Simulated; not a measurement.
**Single-point calculation, with input and output: Ti5H**

Ti5H (slab, 6 atoms in the cell), computed with DFT r2SCAN, scalar-relativistic, plane waves, PAW, no spin polarisation.

The structure derives from an entry of the Crystallography Open Database. It belongs to a series of runs on one base structure; here: H lifted by +0.70 A from its best place. Figures and captions count atoms from 1; the log counts them from 0 in places.

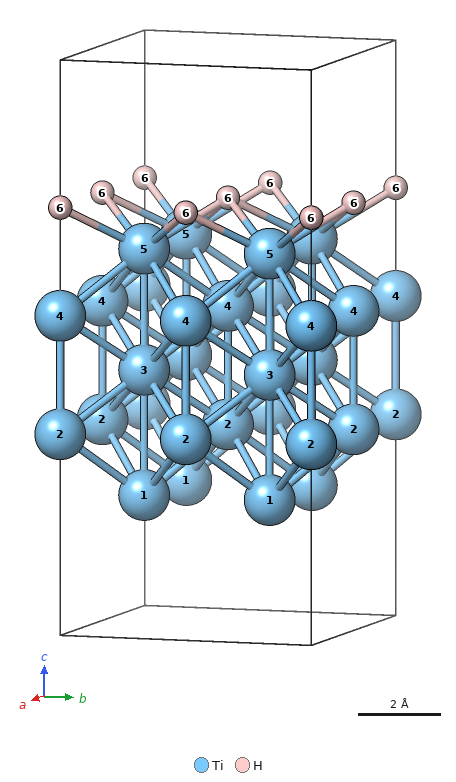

The structure as given in the input (ball-and-stick view of the 2 × 2 repeat of the cell, with the vacuum cut short, seen slightly off an axis; atoms are numbered from 1 in the order of the input). An atom can appear more than once, as a periodic image.

Input:
```yaml
crystal:
  lattice:
    - [3.2517897414, 0.0, 0.0]
    - [0.0, 3.2517897414, 0.0]
    - [0.0, 0.0, 25.5035794827]
  atoms:
    - { symbol: Ti, position: [0.5, 0.5, 0.3332865493] }
    - { symbol: Ti, position: [0.0, 0.0, 0.3970381835] }
    - { symbol: Ti, position: [0.5, 0.5, 0.4546167401] }
    - { symbol: Ti, position: [0.0, 0.0, 0.5118512294] }
    - { symbol: Ti, position: [0.5, 0.5, 0.572182928] }
    - { symbol: H, position: [1.0, 1.0, 0.6167779271] }
basis:
  ecutwfc: 500
kpoints:
  mp_grid: { grid: [9, 9, 1] }
hamiltonian:
  xc: r2scan
scf:
  occupations: { method: gaussian, width: 0.1 }
output:
  forces: true
  stress: true
  eigenvalues: true
  write_density: true
  write_potential: true
  elf: true
  volumetric_format: npy
efield:
  axis: 3
  dipole_correction: true
  ramp_width: 0.04
```

Hardware: 2 threads of AMD EPYC (Zen 5), 32 GiB of memory available, shared host.

Run as:
```bash
dft run input.yaml --threads 2 --pin off --max-ram 5120MiB --backend cpu --events-out ev --progress --plain --runs-dir out
```

The program's output:
```
Engine: dft, x86_64-unknown-linux-gnu
Pseudopotentials: kind: paw
Pseudopotential: Ti, paw, valence charge 12, recommended cutoff 500 eV (meta_gga), Ti.paw
Pseudopotential: H, paw, valence charge 1, recommended cutoff 500 eV (meta_gga), H.paw
Functional definition: r2SCAN
  parameter k0 = 0.174
  parameter k1 = 0.065
  parameter a1 = 4.9479
  exchange = r2scan_x(k0 = k0, k1 = k1, a1 = a1)
  correlation = r2scan_c
Crystal: 6 atoms, lattice volume = 269.678 Å³
Basis set: ecut = 500 eV, 6809 PW (Γ), exchange–correlation on 96×96×768 points (64 copies of the dense FFT grid, shifted against one another)
Bands: 37, of which v1, the nominal top of the filled ones, is band 31 counted from 1 (30 counted from 0)
Symmetry: 8 space group operations
Space group: P4mm (ITA 99), of the structure as read, at distance tolerance 6.5e-5 Å
k-points: 15 of 81
Non-local potential: Ti, projectors of the file, l = 0: 3, l = 1: 2, l = 2: 3, l = 3: 1
Non-local potential: H, projectors of the file, l = 0: 2, l = 1: 1
PAW form: soft (Blöchl's): semilocal exchange-correlation on the pseudo side does not see the compensation charge
PAW frozen core: Ti, regenerated for the run's functional (the file was generated under x = pbe(κ = 0.804, μ = 0.2195149727645171), c = pbe(β = 0.06672455060314922))
PAW one-centre angular grid: Ti, 590 points (default); XC on 160 Gauss nodes
PAW one-centre angular grid: H, 302 points (default); XC on 160 Gauss nodes
Initial density: superposition of atomic densities (neutral atoms: chi_scale 0, normalization atom), corrected by the library's trained network
Initial wavefunctions: pseudopotential atomic-orbital guess
Functional: x = r2scan, c = r2scan; τ floored in thin density (d = 2e-4 eV/Å³)
SCF iter   1: F=—  HF=-12535.135674 eV  |F-HF|=—  |Δ(HF+E_count)|=         —  Δρ=1.54e-2  dr2=4.29e0  dr2_τ=8.19e-2  ethr=1.77e-3  p=-0.017 e·Å  D=-1.16e-2 V/Å  ΔV_dip=0.30 eV  dr2_dipole=1.04e0  V_vac-E_F(+/−)=3.72/3.42 eV  ⟨swp⟩=8.7  Hψ=2614  notcnv=0
efield: sawtooth ramp at fractional position 0.9550 (placed from the atoms, in the widest stretch of the axis that holds none; the zero of the levels goes with the place), width 0.0400; the density the first Hamiltonian is built on has a dipole p = -0.017 e·Å; the dipole correction subtracts the counter field D = -1.16e-2 V/Å, which shifts the + side's vacuum level by +0.30 eV against the − side's; the planar-averaged density in the ramp window peaks in size at 1.3e-5 e/Å³
preconditioner: auto → LDOS  [metal: Δε(μ)=0.020 eV  Ē_g=2.651 eV  σ=0.100 eV  W_gap=0.11  n_scr=44 (ndim 8)  ℏωp=10.4 eV  f_vac=0.599  D(μ)=7.42/eV (n_scr^D=54)  β→1.0]
SCF iter   2: F=—  HF=-12535.218436 eV  |F-HF|=—  |Δ(HF+E_count)|=   8.28e-2  Δρ=1.24e-2  dr2=1.96e0  dr2_τ=5.22e-2  ethr=1.77e-3  p=-0.083 e·Å  D=-5.57e-2 V/Å  ΔV_dip=1.42 eV  dr2_dipole=3.60e-1  V_vac-E_F(+/−)=4.39/2.97 eV  ⟨swp⟩=4.3  Hψ=1286  notcnv=0  defer=10
SCF iter   3: F=—  HF=-12535.164000 eV  |F-HF|=—  |Δ(HF+E_count)|=   5.44e-2  Δρ=2.56e-3  dr2=7.10e-2  dr2_τ=1.32e-3  ethr=1.77e-3  p=-0.059 e·Å  D=-3.97e-2 V/Å  ΔV_dip=1.01 eV  dr2_dipole=1.79e-2  V_vac-E_F(+/−)=4.20/3.19 eV  ⟨swp⟩=2.4  Hψ=741  notcnv=0  defer=10
SCF iter   4: F=—  HF=-12535.164049 eV  |F-HF|=—  |Δ(HF+E_count)|=   4.92e-5  Δρ=9.82e-4  dr2=7.54e-3  dr2_τ=2.20e-4  ethr=1.16e-4  p=-0.064 e·Å  D=-4.29e-2 V/Å  ΔV_dip=1.09 eV  dr2_dipole=6.03e-4  V_vac-E_F(+/−)=4.26/3.17 eV  ⟨swp⟩=2.1  Hψ=791  notcnv=0  defer=9
SCF iter   5: F=—  HF=-12535.163858 eV  |F-HF|=—  |Δ(HF+E_count)|=   1.92e-4  Δρ=2.72e-4  dr2=8.14e-4  dr2_τ=1.34e-5  ethr=1.24e-5  p=-0.064 e·Å  D=-4.28e-2 V/Å  ΔV_dip=1.09 eV  dr2_dipole=9.44e-5  V_vac-E_F(+/−)=4.27/3.18 eV  ⟨swp⟩=2.0  Hψ=640  notcnv=0  defer=9
SCF iter   6: F=—  HF=-12535.163848 eV  |F-HF|=—  |Δ(HF+E_count)|=   9.21e-6  Δρ=1.19e-4  dr2=1.50e-4  dr2_τ=1.80e-6  ethr=1.33e-6  p=-0.063 e·Å  D=-4.25e-2 V/Å  ΔV_dip=1.08 eV  dr2_dipole=2.10e-5  V_vac-E_F(+/−)=4.27/3.19 eV  ⟨swp⟩=2.0  Hψ=693  notcnv=0  defer=9
SCF iter   7: F=—  HF=-12535.163839 eV  |F-HF|=—  |Δ(HF+E_count)|=   9.78e-6  Δρ=3.20e-5  dr2=7.25e-6  dr2_τ=8.56e-8  ethr=2.46e-7  p=-0.063 e·Å  D=-4.22e-2 V/Å  ΔV_dip=1.08 eV  dr2_dipole=4.53e-7  V_vac-E_F(+/−)=4.27/3.19 eV  ⟨swp⟩=2.1  Hψ=649  notcnv=0  defer=9
SCF iter   8: F=—  HF=-12535.163962 eV  |F-HF|=—  |Δ(HF+E_count)|=   1.24e-4  Δρ=1.56e-5  dr2=2.19e-6  dr2_τ=4.10e-8  ethr=1.19e-8  p=-0.063 e·Å  D=-4.20e-2 V/Å  ΔV_dip=1.07 eV  dr2_dipole=3.58e-8  V_vac-E_F(+/−)=4.27/3.20 eV  ⟨swp⟩=2.4  Hψ=846  notcnv=0  defer=9
SCF iter   9: F=—  HF=-12535.163962 eV  |F-HF|=—  |Δ(HF+E_count)|=   2.78e-8  Δρ=5.75e-6  dr2=2.17e-7  dr2_τ=2.13e-9  ethr=3.60e-9  p=-0.063 e·Å  D=-4.20e-2 V/Å  ΔV_dip=1.07 eV  dr2_dipole=1.66e-10  V_vac-E_F(+/−)=4.27/3.20 eV  ⟨swp⟩=1.9  Hψ=631  notcnv=0  defer=9
SCF iter  10: F=-12535.163962 eV  HF=-12535.163962 eV  |F-HF|=6.23e-8  |Δ(HF+E_count)|=   4.18e-8  Δρ=2.29e-6  dr2=5.82e-8  dr2_τ=1.21e-9  ethr=1.64e-10  p=-0.063 e·Å  D=-4.20e-2 V/Å  ΔV_dip=1.07 eV  dr2_dipole=2.47e-8  V_vac-E_F(+/−)=4.27/3.20 eV  ⟨swp⟩=16.7  Hψ=4318  notcnv=0
SCF 1 converged in 10 iterations: F = -12535.163962 eV  dr2 = 5.82e-8
  greatest PAW one-centre occupation: 1.001 electrons in one spin orbital (limit 2), on the Ti atom at site 2 (counted from 0), in its partial waves of l = 1
```

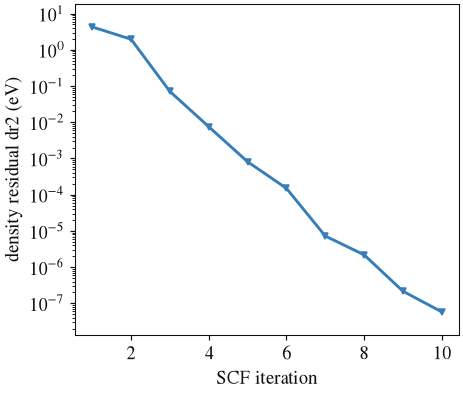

Convergence of the self-consistent field: density residual dr2 against the SCF iteration. The residual falls at every step.

```
WARN: The output density's exchange-correlation potential varies sharply where the density is thin. Do not read a vacuum level from v_tot or v_xc, or from such a field of the output density. On a cell that repeats whose density bears no net charge and no dipole along the vacuum's axis use v_es (v_loc + v_h of the components); under efield.dipole_correction with no amplitude use v_es + v_field, which holds any external_charges[].barrier, or the levels of the report's work_function block, which leave it out; under a non-zero efield.amplitude the vacuum is tilted and has no level; on a cell that repeats and bears such a dipole with no correction it is tilted too, and efield.dipole_correction with no amplitude gives each side of its ramp a level where efield: is served; in a cell that repeats whose density bears a net charge (total_charge, or a fill off its count) it is curved and has none; of a slab under crystal.periodic whose density bears no net charge use v_es, which has a level on each side, short of where the two are joined; of another it falls or rises all the way out and has none; of a slab beside external_charges read slab_vacuum_level instead, which it has where they leave it neutral. The grid or the basis barely resolves most such structure, and the values can differ between equally converged runs; as a rule a tighter scf.convergence.dr2_threshold does not remove it. Where the density itself ripples (under the LDA too) a higher basis.ecutwfc lessens it. The files hold the spikes' plane waves up to the density's cutoff. Files: v_tot_of_output_density and the like, and their columns of v_z.tsv (output.write_potential); v_xc_of_output_density and the like, and their columns of v_comp_z.tsv (output.write_potential_components). Measured: with its Gaussian average of σ = 0.25 Å subtracted twice, the exchange-correlation potential is over 0.1 eV at 1795 of the grid points where the equally averaged density (valence and model cores) is under 1e-3 e/Å³, and 0.355 eV at the most among them, at an averaged density of 9.9e-4 e/Å³. The input density's (outcome.potential() and, of a run that writes arrays, v_tot and v_xc) is over 0.1 eV, so measured, at 645 points of its own thin density, 0.897 eV at the most. See output.write_potential in the manual, Limitations
SCF converged after 10 iterations
Free energy (F): -12535.163962 eV
Harris-Foulkes:  -12535.163962 eV  (|F-HF|=6.23e-8)
Internal energy: -12535.119410 eV  (E = F + TS)
E sigma→0 (E₀):  -12535.141686 eV
Entropy (-TS):   -0.044552 eV (-7.425 meV/atom)
Fermi energy:    1.896319 eV
Dipole field:    D = -0.041782 V/Å  (p = -0.062269 e·Å, saw-weighted, corrected)
Work function:   Φ+ = 4.2670 eV   Φ− = 3.2014 eV
Levels:          The Fermi level and band energies are counted from a zero that moves with the ramp; work functions are not
--- Per-component energies (eV) ---
  E_band       = -1537.510854
  E_kinetic    = 1373.570502
  E_local      = -70172.812238  (includes V_loc(G=0)·N_el)
  E_nonlocal   = 41.999150
  E_hartree    = 34375.652173
  E_xc         = -470.321845
  E_vxc        = -672.540171  (∫ρ·V_xc dr)
  E_paw        = -5286.024479  (= ΣΔE_a)
  E_vpaw       = -904.362657  (= ΣTr[D̂ρ^β])
  E_aug_tail   = 0.000113  (compensation charges beyond the density's cutoff)
  E_vtau       = 46.518104  (kinetic-family band-sum trace: ∫τ·v_τ [+ j·A + Jᵃ·Aᵃ] dr)
  E_efield     = 0.001301  (sawtooth field / dipole correction)
  E_vefield    = -1.204160  (∫n·V_field dr)
  E_ewald      = 27604.083199
  E_core_change = -1.267286  (= ΣΔE_core)
  E_smearing   = -0.044552  (= −TS)
  E_closure    = 0.000000  (closes the sum)
  Σ components = -12535.163962   (vs F -12535.163962, Δ=0.00e0)
--- Forces (eV/Å), atoms counted from 1 ---
  atom   1  Ti     0.00000000     0.00000000     0.41681772
  atom   2  Ti    -0.00000000     0.00000000    -0.60854044
  atom   3  Ti    -0.00000000     0.00000000    -0.06806246
  atom   4  Ti     0.00000000     0.00000000     0.34703813
  atom   5  Ti    -0.00000000     0.00000000     1.13398130
  atom   6  H      0.00000000     0.00000000    -1.22134605
  max |Σ_I F_I| component: 1.12e-4 eV/Å
--- Stress (GPa, compression-positive) ---
       -1.273510       0.000000      -0.000000
        0.000000      -1.273510       0.000000
        0.000000       0.000000      -0.915368
  P = ⅓ Tr σ = -1.1541 GPa (-11.541 kbar)
--- Band table (eV; the first three rows and the last of 15) ---
  k-point 0: bands = ["-57.7004", "-57.6259", "-56.8455", "-56.7206", "-56.5684", "-32.9348", "-32.8890", "-32.8890", "-32.8546", "-32.7180", "-32.7180", "-32.1379", "-32.0900", "-32.0900", "-32.0864", "-31.8613", "-31.8613", "-31.7470", "-31.5779", "-31.5779", "-4.5868", "-3.5681", "-1.9757", "-0.5172", "-0.4745", "-0.2497", "0.3851", "1.3097", "1.6148", "2.1499", "2.7744", "2.7744", "2.7998", "2.9987", "2.9987", "3.2255", "3.2528"]
  k-point 1: bands = ["-57.6985", "-57.6241", "-56.8386", "-56.7189", "-56.5741", "-32.9362", "-32.9067", "-32.8853", "-32.8575", "-32.7356", "-32.7145", "-32.1645", "-32.1456", "-32.0766", "-32.0228", "-31.8835", "-31.8617", "-31.7214", "-31.5927", "-31.5924", "-4.3926", "-3.3818", "-1.8384", "-0.4209", "-0.3847", "-0.1380", "0.4310", "1.3180", "1.6047", "2.1536", "2.4105", "2.6682", "2.7795", "2.8753", "2.9387", "3.0579", "3.0700"]
  k-point 2: bands = ["-57.6937", "-57.6197", "-56.8201", "-56.7138", "-56.5907", "-32.9514", "-32.9395", "-32.8758", "-32.8654", "-32.7790", "-32.7057", "-32.2333", "-32.1772", "-32.0382", "-31.9855", "-31.9003", "-31.8624", "-31.6865", "-31.6337", "-31.6237", "-3.8474", "-2.8523", "-1.4887", "-0.3077", "-0.1581", "0.1086", "0.5373", "1.2656", "1.8111", "2.0187", "2.1177", "2.1647", "2.6688", "2.8136", "2.9014", "2.9930", "3.2386"]
  k-point 14: bands = ["-57.6739", "-57.6009", "-56.7669", "-56.6733", "-56.6369", "-33.0242", "-33.0233", "-32.9023", "-32.8497", "-32.8461", "-32.8179", "-32.2977", "-32.2924", "-32.0717", "-32.0266", "-31.9602", "-31.8969", "-31.8833", "-31.5951", "-31.5861", "-1.9581", "-0.4416", "-0.0643", "0.6549", "0.9016", "1.0508", "1.0623", "1.1365", "1.1631", "1.7157", "1.7719", "1.7944", "1.8055", "3.0921", "3.3443", "3.6976", "3.7386"]
```

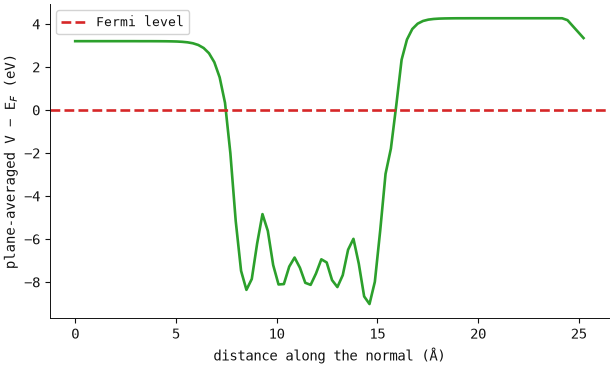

Plane average of the electrostatic potential energy of an electron across the cell, from the Fermi level. The vacuum level lies 4.27 eV above the Fermi level on the upper side and 3.20 eV on the lower.

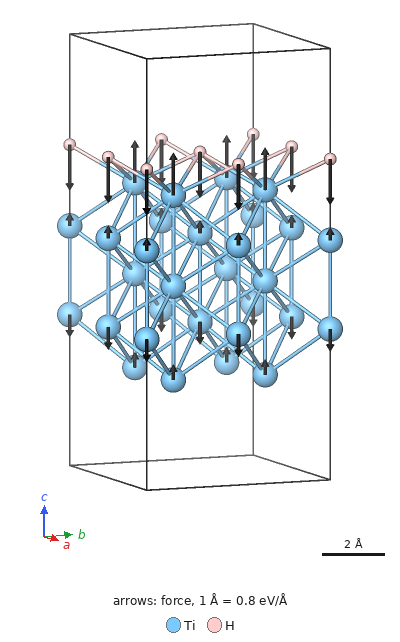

Forces on the atoms as black arrows (ball-and-stick view of the 2 × 2 repeat of the cell, with the vacuum cut short, seen slightly off an axis); the smallest are left out. The largest act on H6 (1.22 eV/Å); Ti5 (1.13 eV/Å); Ti2 (0.61 eV/Å); Ti1 (0.42 eV/Å). Atoms are counted from 1 in the order of the input and aren't labelled in the picture. The geometry is not a stationary point of this energy.

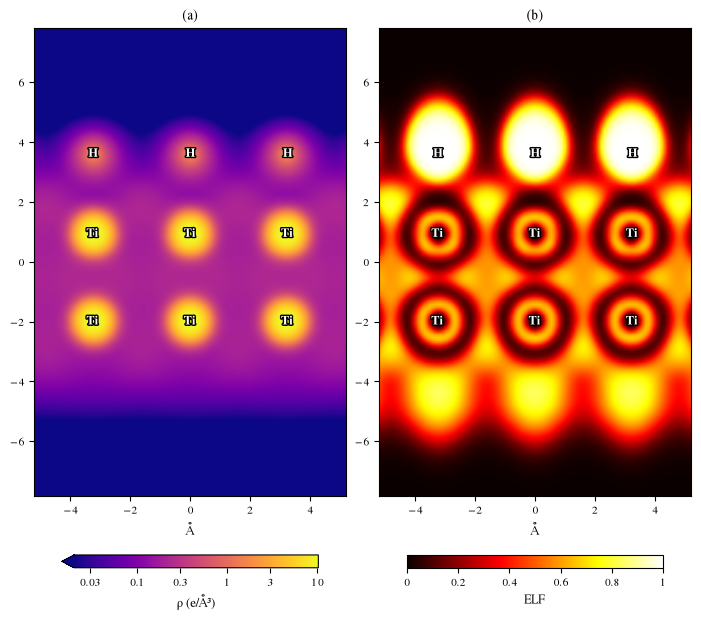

(a) valence charge density (pseudo); (b) electron localisation function on the (100) plane of the calculation cell, a cut from vacuum to vacuum. Ti–Ti (2.93 Å): the density is about 0.23 e/Å³ at the midpoint; the ELF is about 0.30 at the midpoint; no shared electron pair. The density dies away to nearly zero in the vacuum. The strong features right at Ti lie inside the PAW spheres (semicore, d or f shells) and say nothing about bonding. The fields are those of the smooth PAW valence density.

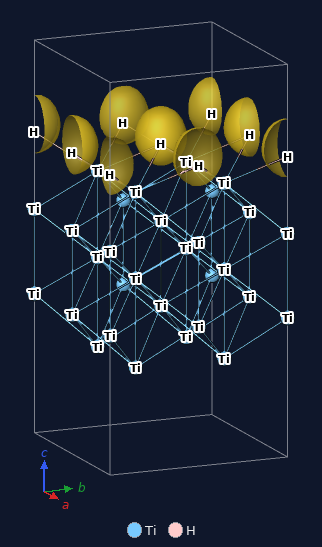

Isosurface of the electron localisation function at 0.9 (yellow), seen slightly off an axis. Core shells and regions of very low density are left out. Sticks mark near contacts. Ti–Ti (2.72 Å): the ELF is about 0.15 at the midpoint (no shared electron pair).

Results in brief:

```csv
quantity,value
outcome,converged
electrons treated,61
free energy,−12535.1640 eV
"work function, top face",4.27 eV
"work function, bottom face",3.20 eV
Fermi energy,1.896 eV
gap on the k-point mesh,none (metallic)
work function (upper face),4.27 eV
largest force (length of the vector),1.221 eV/Å
wall time,7 s (CPU time 14 s)
peak memory,0.93 GiB
```

Remarks:

The program warns: the exchange-correlation potential is rough where the density is thin.
